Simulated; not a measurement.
Single-point calculation of B2H3S

System: B2H3S, multiplicity 2, SMILES B[B]S.
Method: UKS PBE-D4/def2-TZVPP.

The geometry is a minimum found at another level. The geometry comes from this level: PBE0-D4/def2-TZVP.

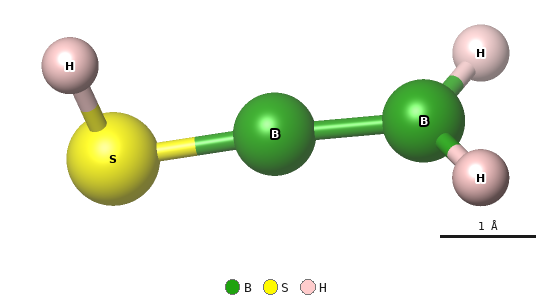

**Figure 1.** The input geometry (ball-and-stick view, seen at a tilt).

**Input**
```yaml
crystal:
  periodic: [false, false, false]
  atoms:
    - {symbol: B, position_ang: [-1.035789, 0.266813, -0.596467]}
    - {symbol: B, position_ang: [0.176839, -0.233842, 0.279330]}
    - {symbol: S, position_ang: [1.421837, -0.875486, 1.298863]}
    - {symbol: H, position_ang: [-1.257038, -0.224304, -1.666246]}
    - {symbol: H, position_ang: [-1.744043, 1.150322, -0.206119]}
    - {symbol: H, position_ang: [2.438204, -0.083503, 0.890648]}
basis:
  gaussian: {orbitals: def2-TZVPP}
magnetization: {spin_polarized: true, initial_magnetization: 1}
hamiltonian: {xc: pbe, dispersion: d4}
```

Launched with:
```bash
dft run in.yaml --threads 2 --pin off --events-out ev --progress --plain --max-ram 4352MiB
```

**Log**
```
Functional definition: PBE
  name "PBE"
  cite "Perdew, Burke & Ernzerhof, Phys. Rev. Lett. 77, 3865 (1996) doi:10.1103/PhysRevLett.77.3865"
  parent pbe
  parameter kappa = 0.804
  parameter beta = 0.06672455060314922
  exchange = pbe_x(kappa = kappa, mu = beta*pi^2/3)
  correlation = pbe_c(beta = beta)
799 factors; their error is unknown
mean field evaluation 1: about -12222.6572 eV, gradient 2.9e1 eV
mean field evaluation 2: about -12205.8398 eV, gradient 5.2e1 eV
mean field evaluation 4: about -12228.6741 eV, gradient 6.2e0 eV
mean field evaluation 8: about -12228.8866 eV, gradient 1.2e-1 eV
mean field evaluation 16: about -12228.8757 eV, gradient 2.6e-4 eV
mean field -12228.87574391 eV, -449.4028945589 hartree, gradient 6.1e-5 eV, S^2 0.753578; 0 other end points of the search recorded, 0 dependent functions left out
reference -12228.87578527 eV, -449.4028960788 hartree; 15, 14 occupied and 131, 132 virtual orbitals, 799 factors
Total energy: -12228.97149580 eV, -449.4064133762 hartree
```

**Key numbers**

```csv
quantity,value
outcome,converged
total energy,−12228.9715 eV
mean-field energy,−12228.8758 eV
dispersion energy,−0.0957 eV
⟨S²⟩,0.754
SCF solution under orbital rotations,stable
hardware,"2 threads of Arm Neoverse V2, 23 GiB of memory available, shared host"
wall time,2.4 s (CPU time 4.1 s)
peak memory,0.16 GiB
```
